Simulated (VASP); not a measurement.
# LaS: the relaxed cell at several levels, part 2 of 3

Which functional gives the lattice of LaS as experiment finds it, and is a dearer one worth its cost? The start is a cell from a database of measured crystal structures.

VASP 6.6.1, plane waves and PAW; the level of theory is named at each step.

Still holding for the runs below: This run has no spin polarisation. Its electron count is odd, so without a moment it is a metal by construction. The k-mesh is coarse for a metal.

So far. Step 2 (Relaxation with PBEsol): It ends with forces that vanish by symmetry and a pressure of -0.01 GPa. The volume lies -2.5 % from that of the database's start, which holds the thermal and zero-point expansion of its experiment. The conventional cell has a = 5.805 Å.

**3. Relaxation with LDA**

This step: LDA; plane waves and PAW (La, S) (VASP 6.6.1).

LDA, the lowest rung, knows the local density alone.

Contents of INCAR:

```
SYSTEM = LaS
PREC = Accurate
ENCUT = 520
EDIFF = 1E-06
NELM = 100
ISMEAR = -1
SIGMA = 0.05
LREAL = .FALSE.
ALGO = Normal
GGA = CA
NBANDS = 14
LASPH = .TRUE.
LORBIT = 11
LWAVE = .FALSE.
LCHARG = .FALSE.
KPAR = 2
IBRION = 2
NSW = 60
ISIF = 3
EDIFFG = -0.01
```

Contents of POSCAR:

```
LaS
1.0
    0.0000000000      2.9270000000      2.9270000000
    2.9270000000      0.0000000000      2.9270000000
    2.9270000000      2.9270000000      0.0000000000
La S
1 1
Direct
    0.0000000000      0.0000000000      0.0000000000
    0.5000000000      0.5000000000      0.5000000000
```

Contents of KPOINTS:

```
Automatic mesh
0
Gamma
7 7 7
0 0 0
```

PAW data sets: La and S (PBE family, release 64).

Command:

```sh
$ mpirun -np 2 vasp_std
```

The log of the run:

```text
[banner, memory and clock lines left out]
running    2 mpi-ranks, on    1 nodes
 distrk:  each k-point on    1 cores,    2 groups
 distr:  one band on    1 cores,    1 groups

 POSCAR found type information on POSCAR LaS
 POSCAR found :  2 types and       2 ions
 [... a notice as in an earlier step ...]

 LDA part: xc-table for (Slater(with rela. corr.)+CA(PZ))
 , standard interpolation
 POSCAR, INCAR and KPOINTS ok, starting setup
 FFT: planning ... GRIDC
 FFT: planning ... GRID_SOFT
 FFT: planning ... GRID
 WAVECAR not read
 entering main loop
       N       E                     dE             d eps       ncg     rms          rms(c)
DAV:   1     0.148365850530E+03    0.14837E+03   -0.61381E+03   560   0.165E+03
DAV:   2     0.205439316847E+01   -0.14631E+03   -0.13749E+03   772   0.233E+02
DAV:   3    -0.141950425336E+02   -0.16249E+02   -0.15699E+02   856   0.113E+02
DAV:   4    -0.149725707889E+02   -0.77753E+00   -0.72472E+00  1018   0.190E+01
DAV:   5    -0.150110120374E+02   -0.38441E-01   -0.38394E-01   832   0.396E+00    0.395E+00
DAV:   6    -0.148412298016E+02    0.16978E+00   -0.50543E-01   872   0.341E+00    0.269E+00
DAV:   7    -0.148224885324E+02    0.18741E-01   -0.99743E-02  1018   0.216E+00    0.129E+00
DAV:   8    -0.148194639958E+02    0.30245E-02   -0.19896E-02   960   0.120E+00    0.232E-01
DAV:   9    -0.148186938764E+02    0.77012E-03   -0.40806E-03   944   0.525E-01    0.106E-01
DAV:  10    -0.148186732923E+02    0.20584E-04   -0.47745E-04   964   0.196E-01    0.331E-02
DAV:  11    -0.148186746256E+02   -0.13333E-05   -0.37928E-05   906   0.625E-02    0.132E-02
DAV:  12    -0.148186740315E+02    0.59411E-06   -0.85463E-06   886   0.301E-02
   1 F= -.14818674E+02 E0= -.14812127E+02  d E =-.148187E+02
 curvature:   0.00 expect dE= 0.000E+00 dE for cont linesearch  0.000E+00
 trial: gam= 0.00000 g(F)=  0.369E-60 g(S)=  0.920E-01 ort = 0.000E+00 (trialstep = 0.100E+01)
 search vector abs. value=  0.920E-01
 bond charge predicted
       N       E                     dE             d eps       ncg     rms          rms(c)
DAV:   1    -0.153899479944E+02   -0.57127E+00   -0.17675E+01   734   0.418E+01    0.497E+00
DAV:   2    -0.149397792888E+02    0.45017E+00   -0.12337E+00   882   0.162E+01    0.182E+00
DAV:   3    -0.148146013796E+02    0.12518E+00   -0.60182E-01   958   0.732E+00    0.954E-01
DAV:   4    -0.148170659016E+02   -0.24645E-02   -0.45252E-02   948   0.230E+00    0.360E-01
DAV:   5    -0.148174228899E+02   -0.35699E-03   -0.55338E-03  1038   0.600E-01    0.230E-01
DAV:   6    -0.148178243945E+02   -0.40150E-03   -0.18090E-03  1026   0.236E-01    0.659E-02
DAV:   7    -0.148177574762E+02    0.66918E-04   -0.26669E-04   860   0.118E-01    0.609E-02
DAV:   8    -0.148177600399E+02   -0.25637E-05   -0.48304E-05  1024   0.664E-02    0.264E-02
DAV:   9    -0.148177590950E+02    0.94484E-06   -0.31455E-06   804   0.116E-02
   2 F= -.14817759E+02 E0= -.14811737E+02  d E =0.914936E-03
 trial-energy change:    0.000915  1 .order    0.004511   -0.092044    0.101066
 step:   0.5046(harm=  0.4766)  dis= 0.00000  next Energy=   -14.842357 (dE=-0.237E-01)
 bond charge predicted
       N       E                     dE             d eps       ncg     rms          rms(c)
DAV:   1    -0.149896468554E+02   -0.17189E+00   -0.42862E+00   722   0.195E+01    0.233E+00
DAV:   2    -0.148660955307E+02    0.12355E+00   -0.56461E-01   924   0.944E+00    0.793E-01
DAV:   3    -0.148427178001E+02    0.23378E-01   -0.85120E-02   942   0.231E+00    0.217E-01
DAV:   4    -0.148425546687E+02    0.16313E-03   -0.47289E-03  1010   0.407E-01    0.195E-01
DAV:   5    -0.148425785898E+02   -0.23921E-04   -0.38360E-04   870   0.131E-01    0.107E-01
DAV:   6    -0.148426344694E+02   -0.55880E-04   -0.41082E-04  1040   0.153E-01    0.242E-02
DAV:   7    -0.148426333912E+02    0.10782E-05   -0.11024E-05   822   0.228E-02    0.789E-03
DAV:   8    -0.148426320830E+02    0.13082E-05   -0.14766E-06   650   0.144E-02    0.197E-03
DAV:   9    -0.148426321049E+02   -0.21922E-07   -0.37713E-07   484   0.922E-03
   3 F= -.14842632E+02 E0= -.14836346E+02  d E =-.239581E-01
 curvature:  -0.24 expect dE=-0.136E-05 dE for cont linesearch -0.136E-05
 trial: gam=-0.00781 g(F)=  0.612E-61 g(S)=  0.571E-05 ort = 0.725E-03 (trialstep = 0.901E+00)
 search vector abs. value=  0.454E-09
 reached required accuracy - stopping structural energy minimisation
```

Wall time 9.6 s (2 MPI ranks of Intel Xeon 6975P-C (Granite Rapids), shared host); peak memory 0.33 GiB.

Parts of OUTCAR (step 3):

```text
The static configuration has the point symmetry O_h .

 Found     20 irreducible k-points:

   NELECT =      17.0000    total number of electrons

 E-fermi :   9.1390

 k-point     1 :       0.0000    0.0000    0.0000
  band No.  band energies     occupation
    ...
      4      -7.2460      2.00000
      5      -4.7964      2.00000
      6       5.8468      2.00000
      7       5.8468      2.00000
      8       5.8468      2.00000
      9       9.2116      0.37907
     10       9.2116      0.37907
     11       9.2116      0.37907
     12      10.2597      0.00000
     13      10.2597      0.00000
    ...

 k-point     2 :       0.1429    0.0000    0.0000
  band No.  band energies     occupation
    ...
      5      -4.3609      2.00000
      6       5.1812      2.00000
      7       5.4264      2.00000
      8       5.4264      2.00000
      9       9.1584      0.80856
     10       9.5135      0.00112
     11       9.5135      0.00112
     12      10.6938      0.00000
     13      10.6938      0.00000
     14      10.8249      0.00000

  Total       -0.0088828     -0.0088828     -0.0088828     -0.0000000     -0.0000000     -0.0000000
  in kB       -0.2957794     -0.2957794     -0.2957794     -0.0000000     -0.0000000     -0.0000000
  external PRESSURE =      -0.2957794 kB  Pullay stress =       0.0000000 kB

  energy-cutoff  :      520.00
  volume of cell :       48.12
      direct lattice vectors                 reciprocal lattice vectors
     0.000000000  2.886822519  2.886822519    -0.173200811  0.173200811  0.173200811
     2.886822519 -0.000000000  2.886822519     0.173200811 -0.173200811  0.173200811
     2.886822519  2.886822519  0.000000000     0.173200811  0.173200811 -0.173200811

 POSITION                                       TOTAL-FORCE (eV/Angst)
 -----------------------------------------------------------------------------------
      0.00000      0.00000      0.00000         0.000000      0.000000      0.000000
      2.88682      2.88682      2.88682         0.000000     -0.000000     -0.000000
 -----------------------------------------------------------------------------------
    total drift:                                0.000000     -0.000000     -0.000000

  FREE ENERGIE OF THE ION-ELECTRON SYSTEM (eV)
  ---------------------------------------------------
  free  energy   TOTEN  =       -14.8426321049 eV

  energy  without entropy=      -14.8300597341  energy(sigma->0) =      -14.83634592

 total charge
# of ion       s       p       d       f       tot
--------------------------------------------------
    1        2.034   5.623   0.775   0.193   8.625
    2        1.315   2.421   0.000   0.000   3.737
--------------------------------------------------
tot          3.350   8.044   0.775   0.193  12.362

[... 8 parts as in an earlier step ...]

[... 5 further parts left out ...]
```

The PAW data sets were made with PBE, though LDA sets exist; this is a small mismatch.

Relaxation path:

```csv
step,energy less that of the first step (eV),largest force (eV/Å),pressure (GPa),volume (Å³)
1,0.0000,0.0000,-3.60,50.15
2,0.0009,0.0000,4.30,46.17
3,-0.0240,0.0000,-0.03,48.12
```

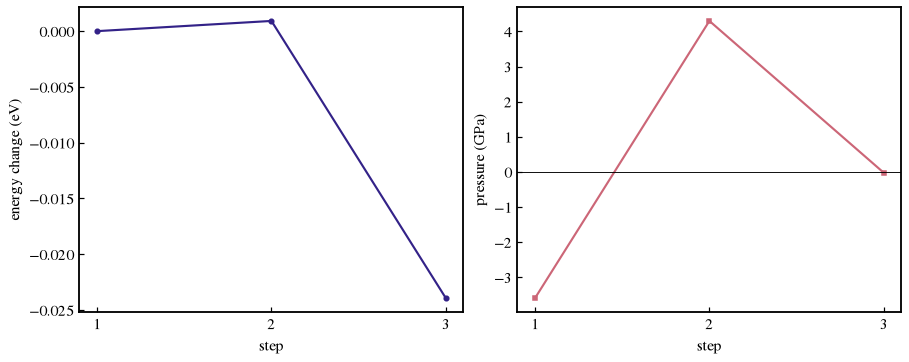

Energy and pressure along the relaxation.

```csv
"conventional cell, symmetrised",before,after,change
a (Å),5.854,5.774,-1.4 %
b (Å),5.854,5.774,-1.4 %
c (Å),5.854,5.774,-1.4 %
volume (Å³/atom),25.08,24.06,-4.1 %
```

Final coordinates:

```xyz
2
Lattice="0.0000 2.8868 2.8868 2.8868 0.0000 2.8868 2.8868 2.8868 0.0000" Properties=species:S:1:pos:R:3 pbc="T T T"
La    0.0000    0.0000    0.0000
S     2.8868    2.8868    2.8868
```

This step gave:

```
free energy (TOTEN)             : -14.84 eV
energy at zero smearing         : -14.84 eV
Fermi energy                    : 9.139 eV
pressure                        : -0.02958 GPa
SCF cycles over all ionic steps : 30
```

It ends at 24.06 Å³/atom, -4.1 % from the start, with -0.03 GPa left. The conventional cell has a = 5.774 Å.

**4. Relaxation with PBE**

This step: PBE; plane waves and PAW (La, S) (VASP 6.6.1).

PBE, the usual starting point, adds the gradient of the density.

Changes to INCAR since step 3:

```diff
@@ -9,3 +9,3 @@
 ALGO = Normal
-GGA = CA
+GGA = PE
 NBANDS = 14
```

POSCAR is that of step 3.

KPOINTS is that of step 3.

Command:

```sh
$ mpirun -np 2 vasp_std
```

The log of the run:

```text
[banner, memory and clock lines left out]
running    2 mpi-ranks, on    1 nodes
[...]
LDA part: xc-table for (Slater+PW92), standard interpolation
 POSCAR, INCAR and KPOINTS ok, starting setup
[...]
entering main loop
       N       E                     dE             d eps       ncg     rms          rms(c)
DAV:   1     0.151472092439E+03    0.15147E+03   -0.61524E+03   560   0.165E+03
DAV:   2     0.228012221660E+01   -0.14919E+03   -0.14053E+03   780   0.234E+02
DAV:   3    -0.126257751272E+02   -0.14906E+02   -0.14398E+02   852   0.112E+02
DAV:   4    -0.134677610790E+02   -0.84199E+00   -0.77795E+00  1024   0.199E+01
[...]
DAV:  11    -0.133397181631E+02    0.13322E-05   -0.12485E-04   980   0.112E-01    0.198E-02
DAV:  12    -0.133397164727E+02    0.16904E-05   -0.19926E-05  1004   0.500E-02    0.692E-03
DAV:  13    -0.133397165195E+02   -0.46816E-07   -0.60432E-07   586   0.956E-03
   1 F= -.13339717E+02 E0= -.13333151E+02  d E =-.133397E+02
[...]
DAV:   7    -0.133402944489E+02    0.84529E-06   -0.64647E-06   840   0.203E-02
   2 F= -.13340294E+02 E0= -.13333572E+02  d E =-.577929E-03
 trial-energy change:   -0.000578  1 .order   -0.000692   -0.008621    0.007236
 step:   0.5329(harm=  0.5437)  dis= 0.00000  next Energy=   -13.341996 (dE=-0.228E-02)
[...]
N       E                     dE             d eps       ncg     rms          rms(c)
DAV:   1    -0.133535305290E+02   -0.13235E-01   -0.34670E-01   764   0.554E+00    0.674E-01
DAV:   2    -0.133440640662E+02    0.94665E-02   -0.29872E-02   924   0.229E+00    0.248E-01
DAV:   3    -0.133419539433E+02    0.21101E-02   -0.99845E-03   940   0.861E-01    0.123E-01
DAV:   4    -0.133419700007E+02   -0.16057E-04   -0.45621E-04   970   0.195E-01    0.671E-02
DAV:   5    -0.133419941062E+02   -0.24105E-04   -0.16401E-04  1006   0.978E-02    0.243E-02
DAV:   6    -0.133419912658E+02    0.28404E-05   -0.44368E-05   958   0.740E-02    0.678E-03
DAV:   7    -0.133419901797E+02    0.10860E-05   -0.45011E-06   824   0.109E-02    0.223E-03
DAV:   8    -0.133419900265E+02    0.15323E-06   -0.95356E-07   556   0.115E-02
   3 F= -.13341990E+02 E0= -.13335341E+02  d E =-.227351E-02
[...]
reached required accuracy - stopping structural energy minimisation
```

The job ended after 13 s (2 MPI ranks; peak memory 0.36 GiB).

Parts of OUTCAR (step 4):

```text
  Total        0.0001518      0.0001518      0.0001518     -0.0000000      0.0000000     -0.0000000
  in kB        0.0047842      0.0047842      0.0047842     -0.0000000      0.0000000     -0.0000000
  external PRESSURE =       0.0047842 kB  Pullay stress =       0.0000000 kB

 POSITION                                       TOTAL-FORCE (eV/Angst)
 -----------------------------------------------------------------------------------
      0.00000      0.00000      0.00000        -0.000000      0.000000     -0.000000
      2.93999      2.93999      2.93999         0.000000     -0.000000      0.000000
 -----------------------------------------------------------------------------------
    total drift:                                0.000000     -0.000000     -0.000000

  FREE ENERGIE OF THE ION-ELECTRON SYSTEM (eV)
  ---------------------------------------------------
  free  energy   TOTEN  =       -13.3419900265 eV

  energy  without entropy=      -13.3286925293  energy(sigma->0) =      -13.33534128

[... 2 parts as in an earlier step ...]

[... 2 further parts left out ...]
[key lines of the parts left out:]
E-fermi :   8.8993
```

The steps of the relaxation:

```csv
step,energy less that of the first step (eV),largest force (eV/Å),pressure (GPa),volume (Å³)
1,0.0000,0.0000,1.10,50.15
2,-0.0006,0.0000,-0.90,51.42
3,-0.0023,0.0000,0.00,50.82
```

```csv
"conventional cell, symmetrised",before,after,change
a (Å),5.854,5.880,+0.4 %
b (Å),5.854,5.880,+0.4 %
c (Å),5.854,5.880,+0.4 %
volume (Å³/atom),25.08,25.41,+1.3 %
```

The relaxed structure:

```xyz
2
Lattice="0.0000 2.9400 2.9400 2.9400 0.0000 2.9400 2.9400 2.9400 0.0000" Properties=species:S:1:pos:R:3 pbc="T T T"
La    0.0000    0.0000    0.0000
S     2.9400    2.9400    2.9400
```

It ends at 25.41 Å³/atom, +1.3 % from the start, with 0.00 GPa left. The conventional cell has a = 5.880 Å.

**5. Relaxation with r2SCAN**

This step: r2SCAN; plane waves and PAW (La, S) (VASP 6.6.1).

r2SCAN adds the kinetic-energy density, costs more than a GGA and is run with LASPH.

Changes to INCAR since step 4:

```diff
@@ -9,5 +9,5 @@
 ALGO = Normal
-GGA = PE
+METAGGA = R2SCAN
+LASPH = .TRUE.
 NBANDS = 14
-LASPH = .TRUE.
 LORBIT = 11
```

POSCAR is that of step 4.

KPOINTS is that of step 4.

Command:

```sh
$ mpirun -np 2 vasp_std
```

The log of the run:

```text
[banner, memory and clock lines left out]
running    2 mpi-ranks, on    1 nodes
[...]
[... a notice as in an earlier step ...]

 LDA part: xc-table for (None), standard interpolation
 POSCAR, INCAR and KPOINTS ok, starting setup
[...]
entering main loop
       N       E                     dE             d eps       ncg     rms          rms(c)
DAV:   1     0.124503577530E+03    0.12450E+03   -0.63549E+03   560   0.169E+03
DAV:   2    -0.293326448851E+02   -0.15384E+03   -0.14616E+03   768   0.246E+02
DAV:   3    -0.463800589445E+02   -0.17047E+02   -0.16347E+02   892   0.118E+02
DAV:   4    -0.471620809019E+02   -0.78202E+00   -0.77005E+00  1002   0.216E+01
[...]
DAV:  13    -0.426218769542E+02   -0.17993E-04   -0.76625E-05   756   0.716E-02    0.973E-03
DAV:  14    -0.426218803156E+02   -0.33614E-05   -0.22137E-05  1084   0.358E-02    0.644E-03
DAV:  15    -0.426218802710E+02    0.44611E-07   -0.30667E-06   774   0.136E-02
   1 F= -.42621880E+02 E0= -.42615606E+02  d E =-.426219E+02
[...]
DAV:   8    -0.426222175748E+02    0.79586E-06   -0.11722E-05   962   0.233E-02    0.409E-03
DAV:   9    -0.426222171124E+02    0.46246E-06   -0.10574E-06   566   0.851E-03
   2 F= -.42622217E+02 E0= -.42615757E+02  d E =-.336841E-03
 trial-energy change:   -0.000337  1 .order   -0.000526   -0.013248    0.012196
 step:   0.5095(harm=  0.5207)  dis= 0.00000  next Energy=   -42.625230 (dE=-0.335E-02)
[...]
N       E                     dE             d eps       ncg     rms          rms(c)
DAV:   1    -0.426385219342E+02   -0.16304E-01   -0.54590E-01   746   0.698E+00    0.806E-01
DAV:   2    -0.426279872126E+02    0.10535E-01   -0.40197E-02   918   0.261E+00    0.346E-01
DAV:   3    -0.426251163599E+02    0.28709E-02   -0.14631E-02   918   0.111E+00    0.171E-01
DAV:   4    -0.426251568359E+02   -0.40476E-04   -0.56536E-04   974   0.223E-01    0.113E-01
DAV:   5    -0.426252090059E+02   -0.52170E-04   -0.23614E-04   920   0.116E-01    0.398E-02
DAV:   6    -0.426252273118E+02   -0.18306E-04   -0.75255E-05  1002   0.585E-02    0.191E-02
DAV:   7    -0.426252263596E+02    0.95221E-06   -0.45376E-06   764   0.141E-02
   3 F= -.42625226E+02 E0= -.42618858E+02  d E =-.334609E-02
[...]
reached required accuracy - stopping structural energy minimisation
```

Wall time 37 s (2 MPI ranks); peak memory 0.38 GiB; 73 s of CPU time.

From OUTCAR (step 5):

```text
  Total       -0.0070831     -0.0070831     -0.0070831      0.0000000      0.0000000      0.0000000
  in kB       -0.2227436     -0.2227436     -0.2227436      0.0000000      0.0000000      0.0000000
  external PRESSURE =      -0.2227436 kB  Pullay stress =       0.0000000 kB

 POSITION                                       TOTAL-FORCE (eV/Angst)
 -----------------------------------------------------------------------------------
     -0.00000      0.00000      0.00000         0.000000      0.000000     -0.000000
      2.94239      2.94239      2.94239         0.000000     -0.000000      0.000000
 -----------------------------------------------------------------------------------
    total drift:                               -0.000000     -0.000000     -0.000000

  FREE ENERGIE OF THE ION-ELECTRON SYSTEM (eV)
  ---------------------------------------------------
  free  energy   TOTEN  =       -42.6252263596 eV

  energy  without entropy=      -42.6124896705  energy(sigma->0) =      -42.61885802

[... 2 parts as in an earlier step ...]

[... 2 further parts left out ...]
[key lines of the parts left out:]
E-fermi :   9.1168
```

The steps of the relaxation:

```csv
step,energy less that of the first step (eV),largest force (eV/Å),pressure (GPa),volume (Å³)
1,0.0000,0.0000,1.37,50.15
2,-0.0003,0.0000,-1.22,51.72
3,-0.0033,0.0000,-0.02,50.95
```

```csv
"conventional cell, symmetrised",before,after,change
a (Å),5.854,5.885,+0.5 %
b (Å),5.854,5.885,+0.5 %
c (Å),5.854,5.885,+0.5 %
volume (Å³/atom),25.08,25.47,+1.6 %
```

Final coordinates:

```
La S
1.0
     0.00000    2.94239    2.94239
     2.94239    0.00000    2.94239
     2.94239    2.94239    0.00000
La S
1 1
Direct
  0.00000 0.00000 0.00000
  0.50000 0.50000 0.50000
```

It ends at 25.47 Å³/atom, +1.6 % from the start, with -0.02 GPa left. The conventional cell has a = 5.885 Å.

[end of part 2 of 3]

[Lines on the potential files, build, host, timing and source positions are cut from VASP's logs without a mark.]

[Logs are printed without paths, hosts, clocks, repeated set-up lines and the standing remarks that a program may print on its own settings, such as how far it seeks lower states.]

[Hosts, paths, dates, database ids (printed as entryN), source tags and the programs' standing remarks are cut or masked in the printed files.]

[A measured line is paired with the nearest computed mode of its activity, which favours agreement.]

[In band tables of VASP the shares of atoms and orbitals are scaled to a sum of 1 inside the atoms' spheres.]
